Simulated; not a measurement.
# N₂ (triplet): one geometry, many settings

Aim: run N₂ (triplet) at one geometry under a spread of methods and options, and see what each costs and gives.

Method: the settings change from run to run; program: unnamed code, Gaussian basis.

18 further runs of the same task are left out: 8 that didn't finish, 10 set aside as unsound or not needed.

## Step 1: The system

The geometry is a PBE0/def2-TZVP stationary point (not a proven minimum).

2 atoms, charge 0, spin multiplicity 3.

Atoms are counted from 1 here; the program's logs count them from 0.

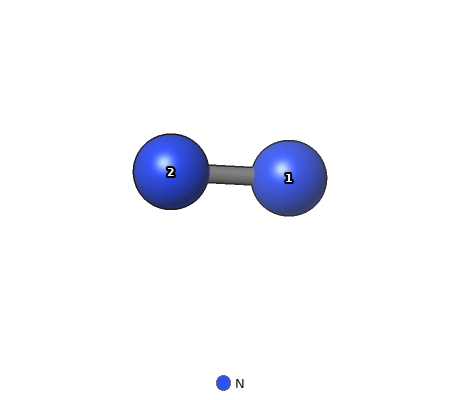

The structure; nitrogen blue; atoms are numbered from 1 in the order of the file.

## Step 2: BCCD on ROHF/6-31G

Contents of in.yaml:

```yaml
crystal:
  periodic: [false, false, false]
  atoms:
    - {symbol: N, position_ang: [0.000000, 0.000000, 0.000000]}
    - {symbol: N, position_ang: [0.000000, 0.000000, 1.266308]}
basis:
  gaussian: {orbitals: 6-31G}
magnetization: {spin_polarized: false, initial_magnetization: 2}
correlation: {method: bccd, electrons: all, diis_vectors: 4}
```

Command:

```bash
$ dft run in.yaml --threads 1 --pin off --events-out ev --progress --plain --max-ram 2393MiB
```

Output (excerpt; [...] marks lines left out):

```text
Functional definition: HF
  name "HF"
  cite "Fock, Z. Phys. 61, 126 (1930) doi:10.1007/BF01340294"
  parent pbe
[...]
269 factors; integrals over basis functions are off by at most 5.2e-5 eV
[...]
mean field -2957.38307648 eV, -108.6818234745 hartree, gradient 1.8e-6 eV, S^2 2.000000; 9 other end points of the search recorded, 0 dependent functions left out
[...]
determinant -2957.38307648 eV, -108.6818234745 hartree, with singles and doubles -2962.68378507 eV, -108.8766209220 hartree
determinant -2956.21671789 eV, -108.6389605869 hartree, with singles and doubles -2961.38946216 eV, -108.8290554324 hartree
determinant -2955.40823978 eV, -108.6092495644 hartree, with singles and doubles -2961.91679688 eV, -108.8484346262 hartree
reference -2957.38307648 eV, -108.6818234745 hartree; 8, 6 occupied and 10, 12 virtual orbitals, 269 factors
second order -4.62288102 eV of doubles, -0.03931529 eV of singles
cycle   1  -5.29107554 eV  change    9.6e-3 eV  update   5.6e-3
[...]
cycle  16  -5.33133367 eV  change    6.2e-6 eV  update   8.3e-7
WARN: the results are in doubt because among natural orbitals full CI differs from the method by -0.251 eV
Total energy: -2962.71441015 eV, -108.8777463732 hartree
In doubt: among natural orbitals full CI differs from the method by -0.251 eV
```

It took 0.75 s on 1 thread of Arm Neoverse V2, shared host.

From the report: correlation -5.3313 eV; largest double amplitude 0.39. Mind the lines of doubt at the end of the log.

## Step 3: MRCISD+Q(relaxed)(2,4)/6-31G

Contents of in.yaml:

```yaml
crystal:
  periodic: [false, false, false]
  atoms:
    - {symbol: N, position_ang: [0.000000, 0.000000, 0.000000]}
    - {symbol: N, position_ang: [0.000000, 0.000000, 1.266308]}
basis:
  gaussian: {orbitals: 6-31G, fitting: {mean_field: def2-universal-jkfit}}
magnetization: {spin_polarized: false, initial_magnetization: 2}
correlation: {method: fic_mrcisd_q_relaxed, electrons: all, active_space: {window: {electrons: 2, orbitals: 4}}}
```

Launched as before.

Output (excerpt; [...] marks lines left out):

```text
Functional definition: HF
  name "HF"
  cite "Fock, Z. Phys. 61, 126 (1930) doi:10.1007/BF01340294"
  parent pbe
[...]
154 factors; integrals over basis functions are off by at most 3.8e-3 eV
[...]
mean field -2957.38228156 eV, -108.6817942615 hartree, gradient 1.1e-6 eV, S^2 2.000000; 10 other end points of the search recorded, 0 dependent functions left out
reference -2957.38228156 eV, -108.6817942615 hartree; 8, 6 occupied and 10, 12 virtual orbitals, 154 factors
state -2957.38415851 eV, -108.6818632382 hartree
contracted CI cycle   1: correlation 0.00000000 eV, 0.0000000000 hartree, residual 1.92e1 eV
contracted CI cycle   2: correlation -4.53226896 eV, -0.1665578121 hartree, residual 3.72e0 eV
contracted CI cycle   3: correlation -4.82361104 eV, -0.1772644361 hartree, residual 1.33e0 eV
contracted CI cycle   4: correlation -4.87690411 eV, -0.1792229205 hartree, residual 7.67e-1 eV
contracted CI cycle   5: correlation -4.89582665 eV, -0.1799183110 hartree, residual 4.40e-1 eV
contracted CI cycle   6: correlation -4.89995189 eV, -0.1800699108 hartree, residual 1.95e-1 eV
contracted CI cycle   7: correlation -4.90069512 eV, -0.1800972240 hartree, residual 6.12e-2 eV
contracted CI cycle   8: correlation -4.90075598 eV, -0.1800994605 hartree, residual 1.81e-2 eV
contracted CI cycle   9: correlation -4.90076000 eV, -0.1800996082 hartree, residual 4.25e-3 eV
contracted CI cycle  10: correlation -4.90076025 eV, -0.1800996173 hartree, residual 1.15e-3 eV
state -2957.38415851 eV, -108.6818632382 hartree; corrected -2962.94682948 eV, -108.8862876260 hartree
WARN: 2 active orbitals are nearly empty or full. The corrections depend on them more than the energy does, and are more stable in an active space without them
Total energy: -2962.94682948 eV, -108.8862876260 hartree
```

It took 0.99 s on 1 thread of Arm Neoverse V2, shared host.

From the report: 4 determinants; active occupations 1.00, 1.00, 0.00, 0.00. The report marks this result as in doubt.

## Step 4: MRCISD+Q(relaxed)(8,6)/6-31G

Contents of in.yaml:

```yaml
crystal:
  periodic: [false, false, false]
  atoms:
    - {symbol: N, position_ang: [0.000000, 0.000000, 0.000000]}
    - {symbol: N, position_ang: [0.000000, 0.000000, 1.266308]}
basis:
  gaussian: {orbitals: 6-31G}
magnetization: {spin_polarized: false, initial_magnetization: 2}
correlation: {method: fic_mrcisd_q_relaxed, electrons: outside_noble_gas, active_space: {window: {electrons: 8, orbitals: 6}}}
```

Launched as before.

Output (excerpt; [...] marks lines left out):

```text
Functional definition: HF
  name "HF"
  cite "Fock, Z. Phys. 61, 126 (1930) doi:10.1007/BF01340294"
  parent pbe
[...]
269 factors; integrals over basis functions are off by at most 5.2e-5 eV
[...]
mean field -2957.38307648 eV, -108.6818234745 hartree, gradient 1.8e-6 eV, S^2 2.000000; 8 other end points of the search recorded, 0 dependent functions left out
reference -2957.38307648 eV, -108.6818234745 hartree; 8, 6 occupied and 10, 12 virtual orbitals, 269 factors
state -2959.50663890 eV, -108.7598629541 hartree
contracted CI cycle   1: correlation 0.00000000 eV, 0.0000000000 hartree, residual 1.62e1 eV
contracted CI cycle   2: correlation -3.31566078 eV, -0.1218482864 hartree, residual 3.76e0 eV
contracted CI cycle   3: correlation -3.54563919 eV, -0.1302998370 hartree, residual 1.13e0 eV
contracted CI cycle   4: correlation -3.56679157 eV, -0.1310771726 hartree, residual 2.79e-1 eV
contracted CI cycle   5: correlation -3.56820254 eV, -0.1311290246 hartree, residual 9.65e-2 eV
contracted CI cycle   6: correlation -3.56837650 eV, -0.1311354177 hartree, residual 4.09e-2 eV
contracted CI cycle   7: correlation -3.56841417 eV, -0.1311368020 hartree, residual 2.00e-2 eV
contracted CI cycle   8: correlation -3.56842239 eV, -0.1311371040 hartree, residual 7.09e-3 eV
contracted CI cycle   9: correlation -3.56842330 eV, -0.1311371374 hartree, residual 2.16e-3 eV
contracted CI cycle  10: correlation -3.56842338 eV, -0.1311371404 hartree, residual 6.60e-4 eV
state -2959.50663890 eV, -108.7598629541 hartree; corrected -2963.26924430 eV, -108.8981361518 hartree
Total energy: -2963.26924430 eV, -108.8981361518 hartree
```

It took 0.81 s on 1 thread of Arm Neoverse V2, shared host.

From the report: 24 determinants; active occupations 2.00, 1.99, 1.42, 1.42, 0.58, 0.58.

## Step 5: CCSDT on UHF/6-31G*

Contents of in.yaml:

```yaml
crystal:
  periodic: [false, false, false]
  atoms:
    - {symbol: N, position_ang: [0.000000, 0.000000, 0.000000]}
    - {symbol: N, position_ang: [0.000000, 0.000000, 1.266308]}
basis:
  gaussian: {orbitals: "6-31G*"}
magnetization: {spin_polarized: true, initial_magnetization: 2}
correlation: {method: ccsdt, electrons: outside_noble_gas}
```

Launched as before.

Output (excerpt; [...] marks lines left out):

```text
Functional definition: HF
  name "HF"
  cite "Fock, Z. Phys. 61, 126 (1930) doi:10.1007/BF01340294"
  parent pbe
[...]
477 factors; integrals over basis functions are off by at most 1.0e-7 eV
[...]
mean field -2959.21456398 eV, -108.7491293987 hartree, gradient 2.1e-6 eV, S^2 2.269831; 16 other end points of the search recorded, 0 dependent functions left out
determinant -2959.21456398 eV, -108.7491293987 hartree, with singles and doubles -2966.62639552 eV, -109.0215091837 hartree
determinant -2957.99548539 eV, -108.7043290867 hartree, with singles and doubles -2965.50931931 eV, -108.9804573901 hartree
determinant -2957.29040598 eV, -108.6784178964 hartree, with singles and doubles -2965.61827574 eV, -108.9844614650 hartree
determinant -2957.01869758 eV, -108.6684327968 hartree, with singles and doubles -2965.64609392 eV, -108.9854837646 hartree
determinant -2959.12846223 eV, -108.7459652175 hartree, with singles and doubles -2966.66746422 eV, -109.0230184307 hartree
determinant -2959.21456398 eV, -108.7491293987 hartree, with singles and doubles -2966.66544329 eV, -109.0229441629 hartree
determinant -2959.12846223 eV, -108.7459652175 hartree, with singles and doubles -2966.67832056 eV, -109.0234173936 hartree
2 core orbitals not correlated: weight in the atoms' cores, before any rotation towards them, 1.000 or more for the frozen orbitals, at most 0.000 for the correlated occupied ones
reference -2959.12846223 eV, -108.7459652175 hartree; 6, 4 occupied and 22, 24 virtual orbitals, 477 factors
second order -6.76778060 eV of doubles, -0.00000000 eV of singles
cycle   1  -7.10532918 eV  change   -3.4e-1 eV  update   7.5e-2
[...]
cycle  21  -8.29082000 eV  change   -2.2e-7 eV  update   1.6e-7
WARN: these amplitudes may be one of several solutions (largest doubles amplitude 0.89, level shift 0.00 eV)
Total energy: -2967.41928223 eV, -109.0506472328 hartree
```

It took 4.2 s on 1 thread of Arm Neoverse V2, shared host.

From the report: ⟨S²⟩ of the determinant 2.011 (pure triplet: 2.00); correlation -8.2908 eV; T1 0.013; largest double amplitude 0.89. The report flags that the cluster equations may have other roots.

## Step 6: CCSDT(Q) on ROHF/6-31G

Contents of in.yaml:

```yaml
crystal:
  periodic: [false, false, false]
  atoms:
    - {symbol: N, position_ang: [0.000000, 0.000000, 0.000000]}
    - {symbol: N, position_ang: [0.000000, 0.000000, 1.266308]}
basis:
  gaussian: {orbitals: 6-31G}
magnetization: {spin_polarized: false, initial_magnetization: 2}
correlation: {method: ccsdt_q, electrons: all}
```

Same command.

Output (excerpt; [...] marks lines left out):

```text
Functional definition: HF
  name "HF"
  cite "Fock, Z. Phys. 61, 126 (1930) doi:10.1007/BF01340294"
  parent pbe
[...]
405 factors; integrals over basis functions are off by at most 2.7e-8 eV
[...]
mean field -2957.38309218 eV, -108.6818240514 hartree, gradient 1.8e-6 eV, S^2 2.000000; 10 other end points of the search recorded, 0 dependent functions left out
[...]
determinant -2957.38309218 eV, -108.6818240514 hartree, with singles and doubles -2962.68379867 eV, -108.8766214218 hartree
determinant -2956.21673794 eV, -108.6389613238 hartree, with singles and doubles -2961.38948958 eV, -108.8290564403 hartree
determinant -2955.40825707 eV, -108.6092501996 hartree, with singles and doubles -2961.91682279 eV, -108.8484355782 hartree
reference -2957.38309218 eV, -108.6818240514 hartree; 8, 6 occupied and 10, 12 virtual orbitals, 405 factors
second order -4.62289293 eV of doubles, -0.03931544 eV of singles
cycle   1  -4.78373027 eV  change   -1.2e-1 eV  update   7.1e-2
[...]
cycle  20  -5.92665650 eV  change   -1.0e-6 eV  update   2.1e-7
perturbative correction -0.07917015 eV, -0.0029094492 hartree
WARN: these amplitudes may be one of several solutions (largest doubles amplitude 0.95, level shift 0.00 eV)
Total energy: -2963.38891883 eV, -108.9025341099 hartree
```

Run time: 5.5 s. Hardware: 1 thread of Arm Neoverse V2, shared host.

From the report: correlation -6.0058 eV; T1 0.013; largest double amplitude 0.95. The report flags that the cluster equations may have other roots.

## Step 7: CCSDT/6-31G*

Contents of in.yaml:

```yaml
crystal:
  periodic: [false, false, false]
  atoms:
    - {symbol: N, position_ang: [0.000000, 0.000000, 0.000000]}
    - {symbol: N, position_ang: [0.000000, 0.000000, 1.266308]}
basis:
  gaussian: {orbitals: "6-31G*"}
magnetization: {spin_polarized: true, initial_magnetization: 2}
hamiltonian: {xc: {name: B3LYP}}
correlation: {method: ccsdt, electrons: outside_noble_gas, diis_vectors: 1}
```

The command is unchanged.

Output (excerpt; [...] marks lines left out):

```text
Functional definition: B3LYP
  name "B3LYP"
  cite "Stephens, Devlin, Chabalowski & Frisch, J. Phys. Chem. 98, 11623 (1994) doi:10.1021/j100096a001"
  cite "Becke, Phys. Rev. A 38, 3098 (1988) doi:10.1103/PhysRevA.38.3098"
  cite "Lee, Yang & Parr, Phys. Rev. B 37, 785 (1988) doi:10.1103/PhysRevB.37.785"
  cite "Vosko, Wilk & Nusair, Can. J. Phys. 58, 1200 (1980) doi:10.1139/p80-159"
[...]
477 factors; integrals over basis functions are off by at most 1.0e-7 eV
[...]
mean field -2973.99063552 eV, -109.2921400122 hartree, gradient 3.7e-6 eV, S^2 2.003968; 7 other end points of the search recorded, 0 dependent functions left out
2 core orbitals not correlated: weight in the atoms' cores, before any rotation towards them, 1.000 or more for the frozen orbitals, at most 0.000 for the correlated occupied ones
reference -2958.84543230 eV, -108.7355640595 hartree; 6, 4 occupied and 22, 24 virtual orbitals, 477 factors
second order -7.08241947 eV of doubles, -0.20080943 eV of singles
cycle   1  -7.34634921 eV  change   -6.9e-2 eV  update   7.5e-2
[...]
cycle  20  -8.53439190 eV  change   -3.2e-8 eV  update   3.8e-8
WARN: these amplitudes may be one of several solutions (largest doubles amplitude 0.89, level shift 0.00 eV)
Total energy: -2967.37982419 eV, -109.0491971768 hartree
```

Run time: 13 s. Hardware: 1 thread of Arm Neoverse V2, shared host.

From the report: ⟨S²⟩ of the determinant 2.004 (pure triplet: 2.00); correlation -8.5344 eV; T1 0.007; largest double amplitude 0.89. The orbitals are Kohn-Sham ones, so correlation energy and T1 don't compare with those on Hartree-Fock orbitals. The report flags that the cluster equations may have other roots.

## Step 8: The runs in one table

Where basis and cores are those of an earlier FCI/6-31G run (-2963.2968 eV), and the state is the same kind, the miss against it is given. † marks a result that the program doubts.

| level | correlated | functions | energy (eV) | from FCI (meV) | time |
| --- | --- | --- | --- | --- | --- |
| BCCD on ROHF/6-31G † | all | 18 | -2962.7144 |  | 0.75 s |
| MRCISD+Q(relaxed)(2,4)/6-31G † | all | 18 | -2962.9468 |  | 0.99 s |
| MRCISD+Q(relaxed)(8,6)/6-31G | outside noble gas | 18 | -2963.2692 | 27.6 | 0.81 s |
| CCSDT on UHF/6-31G* † | outside noble gas | 30 | -2967.4193 |  | 4.2 s |
| CCSDT(Q) on ROHF/6-31G † | all | 18 | -2963.3889 |  | 5.5 s |
| CCSDT/6-31G* (on B3LYP orbitals) † | outside noble gas | 30 | -2967.3798 |  | 13 s |

## Step 9: Outcome

| quantity | value |
| --- | --- |
| runs | 6 |
| quickest | BCCD on ROHF/6-31G †, 0.75 s |
| slowest | CCSDT/6-31G* (on B3LYP orbitals) †, 13 s |

Total energies in different bases, with other cores or another treatment of relativity can't be set against each other. CCSDT/6-31G* (on B3LYP orbitals) † took 17 times as long as BCCD on ROHF/6-31G †; the jobs differ in more than the method.
